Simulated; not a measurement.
## Run report: C$_{11}$H$_{13}$ClHf, single-point calculation

C$_{11}$H$_{13}$ClHf, computed with RKS PBE0/x2c-TZVPPall.

Some settings of this run were made unusual or wrong on purpose. The geometry comes from this level: PBE0-D4/def2-TZVP.

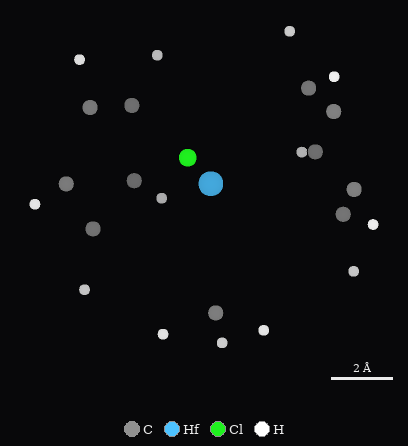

The structure (ball-and-stick view, seen at a tilt). Sticks are drawn by distance; a stretched bond gets none, so the picture shows separate pieces.

Input file:
```yaml
crystal:
  periodic: [false, false, false]
  atoms:
    - {symbol: C, position_ang: [-2.735522, -3.035358, -1.656846]}
    - {symbol: Hf, position_ang: [-0.209263, -0.549239, 0.724521]}
    - {symbol: Cl, position_ang: [-0.743952, -2.749850, 4.675243]}
    - {symbol: C, position_ang: [-3.898956, 2.086191, 2.235881]}
    - {symbol: C, position_ang: [-3.908768, 2.258802, -0.418446]}
    - {symbol: C, position_ang: [-1.696026, 3.541276, -1.171059]}
    - {symbol: C, position_ang: [-0.334562, 4.194056, 1.034508]}
    - {symbol: C, position_ang: [-1.692788, 3.288546, 3.134616]}
    - {symbol: C, position_ang: [4.397976, 0.456718, 0.364637]}
    - {symbol: C, position_ang: [3.451571, 0.388316, -2.139321]}
    - {symbol: C, position_ang: [2.753662, -2.120093, -2.682883]}
    - {symbol: C, position_ang: [3.273029, -3.605459, -0.527222]}
    - {symbol: C, position_ang: [4.313046, -2.021718, 1.336700]}
    - {symbol: H, position_ang: [-4.616206, -3.132536, -0.797045]}
    - {symbol: H, position_ang: [-1.980810, -4.961022, -1.715749]}
    - {symbol: H, position_ang: [-2.987370, -2.413252, -3.614700]}
    - {symbol: H, position_ang: [-5.290937, 1.138136, 3.386510]}
    - {symbol: H, position_ang: [-5.338189, 1.511740, -1.663875]}
    - {symbol: H, position_ang: [-1.161791, 3.979421, -3.091053]}
    - {symbol: H, position_ang: [1.429900, 5.215443, 1.096526]}
    - {symbol: H, position_ang: [-1.122755, 3.428771, 5.088925]}
    - {symbol: H, position_ang: [5.117155, 2.099445, 1.337863]}
    - {symbol: H, position_ang: [3.308546, 1.977696, -3.410124]}
    - {symbol: H, position_ang: [1.938282, -2.789537, -4.427815]}
    - {symbol: H, position_ang: [2.882611, -5.597325, -0.319460]}
    - {symbol: H, position_ang: [4.852098, -2.589169, 3.219666]}
basis:
  gaussian: {orbitals: x2c-TZVPPall}
hamiltonian: {xc: {name: PBE0}}
output: {forces: true}
```

Hardware: 11 CPU threads, shared host.

Launched with:
```bash
dft run in.yaml --threads 11 --pin off --events-out ev --progress --plain --max-ram 110592MiB --backend cuda --devices 0, --max-vram 75GiB
```

Output:
```
Functional definition: PBE0
  name "PBE0"
  cite "Adamo & Barone, J. Chem. Phys. 110, 6158 (1999) doi:10.1063/1.478522"
  cite "Perdew, Burke & Ernzerhof, Phys. Rev. Lett. 77, 3865 (1996) doi:10.1103/PhysRevLett.77.3865"
  parent pbe
  parameter a = 0.25
  parameter kappa = 0.804
  parameter beta = 0.06672455060314922
  exchange = (1 - a)*pbe_x(kappa = kappa, mu = beta*pi^2/3) + a*exact_x
  correlation = pbe_c(beta = beta)
4020 factors; their error is unknown
mean field evaluation 1: about -434382.8642 eV, gradient 5.8e1 eV
mean field evaluation 2: about -433345.2715 eV, gradient 4.9e2 eV
mean field evaluation 4: about -433617.0518 eV, gradient 4.1e2 eV
mean field evaluation 8: about -434403.2823 eV, gradient 2.3e1 eV
mean field evaluation 16: about -434406.2410 eV, gradient 2.6e-5 eV
mean field evaluation 32: about -434389.0850 eV, gradient 4.6e1 eV
mean field evaluation 64: about -434404.2789 eV, gradient 1.9e1 eV
mean field evaluation 96: about -434399.8568 eV, gradient 2.3e1 eV
mean field evaluation 128: about -434405.5688 eV, gradient 6.6e0 eV
mean field -434406.24103870 eV, -15964.1349070466 hartree, gradient 8.2e-6 eV, S^2 0.000000; 10 other end points of the search recorded, 0 dependent functions left out
the calculation of the forces begins
reference -434406.24111801 eV, -15964.1349099612 hartree; 84, 84 occupied and 578, 578 virtual orbitals, 4020 factors
Total energy: -434406.24111801 eV, -15964.1349099612 hartree
Relativity: scalar
Atom 0 at    -2.735522    -3.035358    -1.656846 Å, force    -1.539247    -1.576082    -1.249037 eV/Å
Atom 1 at    -0.209263    -0.549239     0.724521 Å, force    -0.358720    -0.557308     0.212161 eV/Å
Atom 2 at    -0.743952    -2.749850     4.675243 Å, force     0.118020     0.449369    -0.779183 eV/Å
Atom 3 at    -3.898956     2.086191     2.235881 Å, force    -0.957047    -0.731035     0.803744 eV/Å
Atom 4 at    -3.908768     2.258802    -0.418446 Å, force    -0.899252    -0.573968    -0.887900 eV/Å
Atom 5 at    -1.696026     3.541276    -1.171059 Å, force     0.369225     0.215354    -1.223061 eV/Å
Atom 6 at    -0.334562     4.194056     1.034508 Å, force     1.173521     0.585125     0.028243 eV/Å
Atom 7 at    -1.692788     3.288546     3.134616 Å, force     0.477426     0.045665     1.324382 eV/Å
Atom 8 at     4.397976     0.456718     0.364637 Å, force     0.388444     1.080949     0.651116 eV/Å
Atom 9 at     3.451571     0.388316    -2.139321 Å, force    -0.167392     1.003214    -0.793243 eV/Å
Atom 10 at     2.753662    -2.120093    -2.682883 Å, force    -0.624925    -0.361993    -1.157605 eV/Å
Atom 11 at     3.273029    -3.605459    -0.527222 Å, force    -0.338637    -1.382559     0.177402 eV/Å
Atom 12 at     4.313046    -2.021718     1.336700 Å, force     0.314156    -0.358010     1.357920 eV/Å
Atom 13 at    -4.616206    -3.132536    -0.797045 Å, force     2.767851     0.121692    -1.296870 eV/Å
Atom 14 at    -1.980810    -4.961022    -1.715749 Å, force    -1.141173     2.837131     0.067316 eV/Å
Atom 15 at    -2.987370    -2.413252    -3.614700 Å, force     0.356817    -0.935716     2.879555 eV/Å
Atom 16 at    -5.290937     1.138136     3.386510 Å, force     2.151475     1.435931    -1.775780 eV/Å
Atom 17 at    -5.338189     1.511740    -1.663875 Å, force     2.195682     1.129685     1.910219 eV/Å
Atom 18 at    -1.161791     3.979421    -3.091053 Å, force    -0.803273    -0.680246     2.910865 eV/Å
Atom 19 at     1.429900     5.215443     1.096526 Å, force    -2.670695    -1.569136    -0.088064 eV/Å
Atom 20 at    -1.122755     3.428771     5.088925 Å, force    -0.859521    -0.231145    -2.998885 eV/Å
Atom 21 at     5.117155     2.099445     1.337863 Å, force    -1.094171    -2.497023    -1.473771 eV/Å
Atom 22 at     3.308546     1.977696    -3.410124 Å, force     0.191787    -2.413273     1.932070 eV/Å
Atom 23 at     1.938282    -2.789537    -4.427815 Å, force     1.228968     1.029363     2.669712 eV/Å
Atom 24 at     2.882611    -5.597325    -0.319460 Å, force     0.580356     3.055175    -0.307484 eV/Å
Atom 25 at     4.852098    -2.589169     3.219666 Å, force    -0.859674     0.878841    -2.893821 eV/Å
Dipole moment:     0.490378     1.097227    -1.169615 e Å
```

Outcome:

| quantity | value |
| --- | --- |
| outcome | converged |
| total energy | −434406.2411 eV |
| SCF solution under orbital rotations | stable |
| largest force (length of the vector) | 3.144 eV/Å |
| dipole moment | 8.06 D |
| wall time | 15 s (CPU time 48 s) |
| peak memory | 1.8 GiB |

What went wrong:

A setting was made wrong on purpose: the coordinates are scaled as if typed in the wrong unit. The program still converged, but the numbers can't be taken as results for the intended system.

Hardware: one NVIDIA H100 GPU, with 11 threads of AMD EPYC 7R13. The machine was shared with other jobs. The program was a development build.
